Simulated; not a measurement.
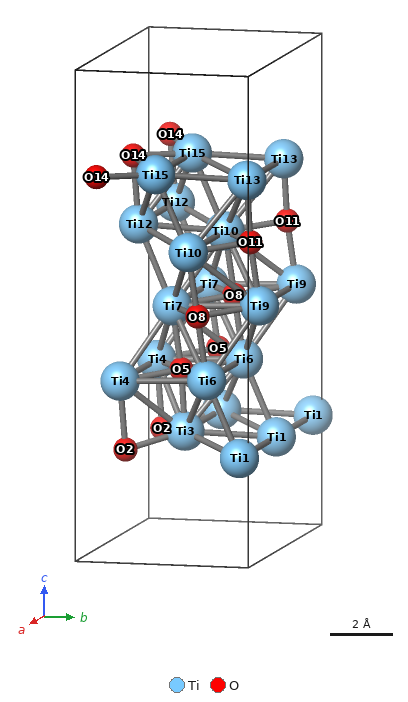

**Figure 1.** The input geometry (ball-and-stick view of the 2 × 1 repeat of the cell, with the vacuum cut short, seen slightly off an axis; atoms are numbered from 1 in the order of the input). An atom can appear more than once, as a periodic image. Near neighbours in the periodic cell (some may lie outside the picture): Ti has 2 O at 2.07 Å and 8 Ti at 2.74 to 2.99 Å; O has 5 Ti at 2.07 to 2.27 Å; Ti has 3 O at 2.06 to 2.12 Å and 9 Ti at 2.89 to 3.01 Å; Ti has 3 O at 2.12 to 2.27 Å and 12 Ti at 2.74 to 3.09 Å; O has 6 Ti at 2.06 to 2.15 Å.

**Single-point calculation, with input and output: Ti2O**

The run: single-point calculation of Ti2O (slab, 15 atoms in the cell). Method and program: DFT, PBE, plane waves, PAW, no spin polarisation.

The structure derives from an entry of the Crystallography Open Database. Figures and captions count atoms from 1; the log counts them from 0 in places.

### What the program printed
```
Engine: dft, x86_64-unknown-linux-gnu
Pseudopotentials: kind: paw
Pseudopotential: Ti, paw, valence charge 12, recommended cutoff 420 eV (normal), Ti.paw
Pseudopotential: O, paw, valence charge 6, recommended cutoff 420 eV (normal), O.paw
Functional definition: PBE
  parameter kappa = 0.804
  parameter beta = 0.06672455060314922
  exchange = pbe_x(kappa = kappa, mu = beta*pi^2/3)
  correlation = pbe_c(beta = beta)
Crystal: 15 atoms, lattice volume = 396.394 Å³
Basis set: ecut = 420 eV, 7703 PW (Γ), exchange–correlation on 40×80×360 points (8 copies of the dense FFT grid, shifted against one another)
Bands: 90, of which v1, the nominal top of the filled ones, is band 75 counted from 1 (74 counted from 0)
Symmetry: 1 space group operations
k-points: 43 of 84 (time reversal used)
Non-local potential: Ti, projectors of the file, l = 0: 3, l = 1: 2, l = 2: 3, l = 3: 1
Non-local potential: O, projectors of the file, l = 0: 2, l = 1: 2, l = 2: 1
PAW form: soft (Blöchl's): semilocal exchange-correlation on the pseudo side does not see the compensation charge
PAW one-centre angular grid: Ti, 590 points (default); XC on 64 Gauss nodes
PAW one-centre angular grid: O, 110 points (default); XC on 64 Gauss nodes
Initial density: superposition of atomic densities (neutral atoms: chi_scale 0, normalization atom), corrected by the library's trained network
Initial wavefunctions: pseudopotential atomic-orbital guess
Functional: x = pbe(κ = 0.804, μ = 0.2195149727645171), c = pbe(β = 0.06672455060314922)
SCF iter   1: F=—  HF=-27845.458957 eV  |F-HF|=—  |Δ(HF+E_count)|=         —  Δρ=1.02e-2  dr2=2.10e0  ethr=1.77e-3  p=-0.000 e·Å  D=-5.49e-8 V/Å  ΔV_dip=0.00 eV  dr2_dipole=3.63e-8  V_vac-E_F(+/−)=3.49/3.49 eV  ⟨swp⟩=7.8  Hψ=16849  notcnv=0
efield: sawtooth ramp at fractional position 0.9800 (placed from the atoms, in the widest stretch of the axis that holds none; the zero of the levels goes with the place), width 0.0400; the density the first Hamiltonian is built on has a dipole p = -0.000 e·Å; the dipole correction subtracts the counter field D = -5.49e-8 V/Å, which shifts the + side's vacuum level by +0.00 eV against the − side's; the planar-averaged density in the ramp window peaks in size at 1.2e-5 e/Å³
preconditioner: auto → LDOS  [metal: Δε(μ)=0.006 eV  Ē_g=7.486 eV  σ=0.100 eV  W_gap=0.03  n_scr=82 (ndim 8)  ℏωp=15.6 eV  f_vac=0.487  D(μ)=7.97/eV (n_scr^D=36)  β→1.0]
SCF iter   2: F=—  HF=-27845.398190 eV  |F-HF|=—  |Δ(HF+E_count)|=   6.08e-2  Δρ=6.07e-3  dr2=4.69e-1  ethr=1.40e-3  p=0.000 e·Å  D=4.82e-5 V/Å  ΔV_dip=-0.00 eV  dr2_dipole=1.99e-7  V_vac-E_F(+/−)=3.48/3.48 eV  ⟨swp⟩=2.5  Hψ=4895  notcnv=0  defer=272
SCF iter   3: F=—  HF=-27845.374326 eV  |F-HF|=—  |Δ(HF+E_count)|=   2.39e-2  Δρ=1.02e-3  dr2=9.65e-3  ethr=3.13e-4  p=0.000 e·Å  D=9.82e-7 V/Å  ΔV_dip=-0.00 eV  dr2_dipole=2.33e-7  V_vac-E_F(+/−)=3.45/3.45 eV  ⟨swp⟩=2.0  Hψ=4734  notcnv=0  defer=272
SCF iter   4: F=—  HF=-27845.374646 eV  |F-HF|=—  |Δ(HF+E_count)|=   3.20e-4  Δρ=5.00e-4  dr2=1.32e-3  ethr=6.43e-6  p=0.000 e·Å  D=8.02e-6 V/Å  ΔV_dip=-0.00 eV  dr2_dipole=1.05e-8  V_vac-E_F(+/−)=3.47/3.47 eV  ⟨swp⟩=2.9  Hψ=5499  notcnv=0  defer=272
SCF iter   5: F=—  HF=-27845.374523 eV  |F-HF|=—  |Δ(HF+E_count)|=   1.24e-4  Δρ=1.54e-4  dr2=9.71e-5  ethr=8.80e-7  p=-0.000 e·Å  D=-1.69e-6 V/Å  ΔV_dip=0.00 eV  dr2_dipole=6.60e-10  V_vac-E_F(+/−)=3.47/3.47 eV  ⟨swp⟩=2.1  Hψ=5073  notcnv=0  defer=272
SCF iter   6: F=—  HF=-27845.374486 eV  |F-HF|=—  |Δ(HF+E_count)|=   3.68e-5  Δρ=5.69e-5  dr2=1.26e-5  ethr=6.47e-8  p=-0.000 e·Å  D=-1.06e-6 V/Å  ΔV_dip=0.00 eV  dr2_dipole=8.90e-10  V_vac-E_F(+/−)=3.47/3.47 eV  ⟨swp⟩=3.1  Hψ=6465  notcnv=0  defer=270
SCF iter   7: F=—  HF=-27845.374486 eV  |F-HF|=—  |Δ(HF+E_count)|=   3.33e-7  Δρ=1.47e-5  dr2=1.14e-6  ethr=8.42e-9  p=-0.000 e·Å  D=-2.07e-7 V/Å  ΔV_dip=0.00 eV  dr2_dipole=7.36e-11  V_vac-E_F(+/−)=3.47/3.47 eV  ⟨swp⟩=2.4  Hψ=5029  notcnv=0  defer=270
SCF iter   8: F=—  HF=-27845.374487 eV  |F-HF|=—  |Δ(HF+E_count)|=   6.28e-7  Δρ=6.93e-6  dr2=2.00e-7  ethr=7.61e-10  p=-0.000 e·Å  D=-3.36e-7 V/Å  ΔV_dip=0.00 eV  dr2_dipole=7.98e-12  V_vac-E_F(+/−)=3.47/3.47 eV  ⟨swp⟩=3.0  Hψ=7418  notcnv=0  defer=270
SCF iter   9: F=-27845.374487 eV  HF=-27845.374487 eV  |F-HF|=8.37e-10  |Δ(HF+E_count)|=   1.05e-7  Δρ=1.97e-6  dr2=1.57e-8  ethr=6.67e-11  p=-0.000 e·Å  D=-1.26e-7 V/Å  ΔV_dip=0.00 eV  dr2_dipole=7.59e-11  V_vac-E_F(+/−)=3.47/3.47 eV  ⟨swp⟩=18.0  Hψ=17842  notcnv=0
SCF 1 converged in 9 iterations: F = -27845.374487 eV  dr2 = 1.57e-8
  greatest PAW one-centre occupation: 0.999 electrons in one spin orbital (limit 2), on the Ti atom at site 6 (counted from 0), in its partial waves of l = 0
SCF converged after 9 iterations
Free energy (F): -27845.374487 eV
Harris-Foulkes:  -27845.374487 eV  (|F-HF|=8.37e-10)
Internal energy: -27845.329562 eV  (E = F + TS)
E sigma→0 (E₀):  -27845.352024 eV
Entropy (-TS):   -0.044925 eV (-2.995 meV/atom)
Fermi energy:    5.237514 eV
Dipole field:    D = -0.000008 V/Å  (p = -0.000019 e·Å, saw-weighted, corrected)
Work function:   Φ+ = 3.4742 eV   Φ− = 3.4740 eV
Levels:          The Fermi level and band energies are counted from a zero that moves with the ramp; work functions are not
--- Per-component energies (eV) ---
  E_band       = -2814.768695
  E_kinetic    = 3605.909109
  E_local      = -159567.853347  (includes V_loc(G=0)·N_el)
  E_nonlocal   = 318.520106
  E_hartree    = 78204.449035
  E_xc         = -1347.085473
  E_vxc        = -1695.385214  (∫ρ·V_xc dr)
  E_paw        = -11265.381682  (= ΣΔE_a)
  E_vpaw       = -1884.849117  (= ΣTr[D̂ρ^β])
  E_aug_tail   = 0.013203  (compensation charges beyond the density's cutoff)
  E_efield     = 0.000000  (sawtooth field / dipole correction)
  E_vefield    = -0.000000  (∫n·V_field dr)
  E_ewald      = 62206.099487
  E_smearing   = -0.044925  (= −TS)
  E_closure    = 0.000000  (closes the sum)
  Σ components = -27845.374487   (vs F -27845.374487, Δ=0.00e0)
--- Forces (eV/Å), atoms counted from 1 ---
  atom   1  Ti    -0.00041411    -0.00757459     0.00439331
  atom   2  O      0.00017195     0.00392541    -0.00621005
  atom   3  Ti     0.00015232     0.00020200    -0.00229008
  atom   4  Ti    -0.00089523     0.00208583     0.00205365
  atom   5  O     -0.00007792    -0.00193400     0.00680523
  atom   6  Ti     0.00093866     0.00081305    -0.00958226
  atom   7  Ti    -0.00085557     0.00395344     0.00627119
  atom   8  O      0.00000112    -0.00000122     0.00000244
  atom   9  Ti     0.00085550    -0.00395293    -0.00626371
  atom  10  Ti    -0.00093991    -0.00081185     0.00958601
  atom  11  O      0.00007684     0.00192880    -0.00680991
  atom  12  Ti     0.00089656    -0.00208373    -0.00204466
  atom  13  Ti    -0.00015342    -0.00020130     0.00229175
  atom  14  O     -0.00017271    -0.00392203     0.00620411
  atom  15  Ti     0.00041658     0.00757112    -0.00439900
  max |Σ_I F_I| component: 8.01e-6 eV/Å
--- Band table (eV; the first three rows and the last of 43) ---
  k-point 0: bands = ["-52.0975", "-52.0972", "-51.9812", "-51.9280", "-51.9133", "-51.8929", "-51.8819", "-51.8760", "-51.8222", "-51.8206", "-28.7109", "-28.6942", "-28.5955", "-28.5241", "-28.5088", "-28.4766", "-28.4728", "-28.3307", "-28.3126", "-28.2181", "-28.1720", "-28.1718", "-28.1039", "-28.1010", "-28.0977", "-28.0832", "-28.0648", "-28.0604", "-28.0502", "-28.0474", "-28.0362", "-28.0131", "-27.9987", "-27.9981", "-27.9791", "-27.9689", "-27.9502", "-27.9303", "-27.9240", "-27.9047", "-15.9119", "-15.8166", "-15.5720", "-15.0575", "-15.0570", "-2.8533", "-2.3849", "-2.3388", "-2.1954", "-1.8623", "-1.6189", "-1.4856", "-1.3744", "-1.2352", "-1.1657", "-1.0184", "-0.9062", "-0.9044", "-0.7049", "-0.7048", "1.7352", "2.2664", "2.7921", "3.3029", "3.5868", "3.9124", "4.0228", "4.3581", "4.3811", "4.4792", "4.5588", "4.6419", "4.9274", "5.0256", "5.3390", "5.3595", "5.5375", "5.6653", "5.7749", "5.7795", "5.8040", "5.9322", "6.0113", "6.0377", "6.0470", "6.0882", "6.3016", "6.3090", "6.3310", "6.4732"]
  k-point 1: bands = ["-52.0964", "-52.0961", "-51.9782", "-51.9284", "-51.9154", "-51.8971", "-51.8821", "-51.8736", "-51.8229", "-51.8207", "-28.7038", "-28.6894", "-28.5784", "-28.5097", "-28.4958", "-28.4638", "-28.4534", "-28.3317", "-28.3184", "-28.2222", "-28.1785", "-28.1764", "-28.1332", "-28.1107", "-28.0959", "-28.0756", "-28.0708", "-28.0570", "-28.0528", "-28.0436", "-28.0410", "-28.0152", "-28.0083", "-27.9975", "-27.9700", "-27.9689", "-27.9510", "-27.9473", "-27.9405", "-27.9059", "-15.9052", "-15.8133", "-15.5695", "-15.0541", "-15.0537", "-2.8673", "-2.4587", "-2.3615", "-2.2123", "-1.8555", "-1.6549", "-1.5065", "-1.3623", "-1.2469", "-1.1768", "-1.0048", "-0.9162", "-0.9055", "-0.7157", "-0.7156", "1.9018", "2.3980", "2.8722", "3.2647", "3.5166", "3.8095", "4.0392", "4.3126", "4.3606", "4.3961", "4.5718", "4.6526", "4.7530", "5.1417", "5.4181", "5.4417", "5.6377", "5.6808", "5.6893", "5.8497", "5.8551", "5.9663", "6.0925", "6.1350", "6.1882", "6.2168", "6.3640", "6.3729", "6.4355", "6.5679"]
  k-point 2: bands = ["-52.0940", "-52.0938", "-51.9699", "-51.9306", "-51.9211", "-51.9042", "-51.8820", "-51.8702", "-51.8243", "-51.8212", "-28.6877", "-28.6784", "-28.5335", "-28.4795", "-28.4571", "-28.4292", "-28.4042", "-28.3386", "-28.3208", "-28.2324", "-28.1902", "-28.1860", "-28.1777", "-28.1482", "-28.1209", "-28.0948", "-28.0691", "-28.0657", "-28.0547", "-28.0474", "-28.0231", "-28.0175", "-28.0099", "-27.9978", "-27.9952", "-27.9779", "-27.9684", "-27.9540", "-27.9512", "-27.9098", "-15.8901", "-15.8060", "-15.5639", "-15.0466", "-15.0463", "-2.8986", "-2.5907", "-2.4246", "-2.2553", "-1.8628", "-1.7121", "-1.5410", "-1.3433", "-1.2729", "-1.2015", "-0.9813", "-0.9424", "-0.9039", "-0.7397", "-0.7394", "2.3290", "2.7110", "2.9419", "3.1788", "3.4153", "3.7567", "3.9146", "4.1248", "4.2757", "4.4771", "4.5944", "4.6694", "4.7416", "4.9992", "5.3558", "5.5513", "5.6893", "5.8547", "5.8735", "5.9390", "6.1437", "6.1950", "6.2595", "6.3813", "6.3829", "6.4301", "6.5121", "6.5990", "6.6494", "6.6892"]
  k-point 42: bands = ["-52.0565", "-52.0565", "-51.8998", "-51.8887", "-51.8870", "-51.8868", "-51.8496", "-51.8495", "-51.8042", "-51.8041", "-28.6657", "-28.6533", "-28.5710", "-28.5563", "-28.5126", "-28.5030", "-28.4636", "-28.4351", "-28.4193", "-28.4049", "-28.3814", "-28.3504", "-28.3014", "-28.2760", "-28.2348", "-28.2113", "-28.2025", "-28.1563", "-28.1446", "-28.1158", "-28.1013", "-28.0782", "-28.0698", "-28.0514", "-28.0327", "-28.0236", "-28.0009", "-27.9903", "-27.9722", "-27.9668", "-15.6146", "-15.6130", "-15.4485", "-14.8774", "-14.8774", "-2.9982", "-2.8879", "-2.7905", "-2.1840", "-2.0616", "-1.8345", "-1.8020", "-1.7009", "-1.6742", "-1.5134", "-1.4830", "-1.0872", "-1.0793", "-0.6504", "-0.6390", "2.8695", "3.3423", "3.5042", "3.6966", "3.7465", "3.7928", "3.8904", "3.9551", "4.0158", "4.3972", "4.4799", "4.5563", "4.6340", "4.8071", "4.8664", "5.3324", "5.5247", "5.5676", "6.0755", "6.3334", "6.3846", "6.5096", "6.5621", "6.8307", "6.8582", "6.9335", "7.1163", "7.2257", "7.3139", "7.3711"]
```

This output came from the following input.

### Input
```yaml
crystal:
  lattice:
    - [2.978970545, 0.0, 0.0]
    - [-1.4894852725, 5.4540474784, 0.0]
    - [0.0, 0.0, 24.3973074499]
  atoms:
    - { symbol: Ti, position: [0.9723964986, 0.9429033451, 0.3118805028] }
    - { symbol: O, position: [0.6034388197, 0.2057670671, 0.3066911399] }
    - { symbol: Ti, position: [0.23554379, 0.4707988359, 0.3233721555] }
    - { symbol: Ti, position: [0.5857262654, 0.1708807666, 0.3996097356] }
    - { symbol: O, position: [0.2243672574, 0.4482917372, 0.4076218403] }
    - { symbol: Ti, position: [0.8654051694, 0.7307380291, 0.4136766667] }
    - { symbol: Ti, position: [0.1947581812, 0.3892437336, 0.4933228519] }
    - { symbol: O, position: [0.8356194339, 0.6712389341, 0.499999986] }
    - { symbol: Ti, position: [0.4764807502, 0.9532340758, 0.5066771177] }
    - { symbol: Ti, position: [0.8058338648, 0.6117397825, 0.5863233123] }
    - { symbol: O, position: [0.4468717862, 0.8941861439, 0.5923781633] }
    - { symbol: Ti, position: [0.0855126273, 0.1715970509, 0.6003902403] }
    - { symbol: Ti, position: [0.4356951569, 0.8716788739, 0.6766278481] }
    - { symbol: O, position: [0.0677999321, 0.1367105613, 0.6933089129] }
    - { symbol: Ti, position: [0.6988421105, 0.3995743501, 0.6881195268] }
basis:
  ecutwfc: 420
kpoints:
  mp_grid: { grid: [12, 7, 1] }
hamiltonian:
  xc: pbe
scf:
  occupations: { method: gaussian, width: 0.1 }
output:
  forces: true
  eigenvalues: true
efield:
  axis: 3
  dipole_correction: true
  ramp_width: 0.04
```

Launch command:
```bash
dft run input.yaml --threads 2 --pin off --max-ram 5120MiB --backend cpu --events-out ev --progress --plain --runs-dir out
```

### Key numbers

| quantity | value |
| --- | --- |
| outcome | converged |
| electrons treated | 150 |
| free energy | −27845.3745 eV |
| Fermi energy | 5.238 eV |
| gap on the k-point mesh | none (metallic) |
| largest force (length of the vector) | 0.010 eV/Å |
| hardware | 2 threads of Intel Xeon @ 2.50GHz (Skylake/Cascade Lake), 192 GiB of memory available, shared host |
| wall time | 2.1 min (CPU time 4.1 min) |
| peak memory | 1.4 GiB |

### Notes

These settings are looser than, or depart from, a standard set-up, so the numbers are not reference values for this system.
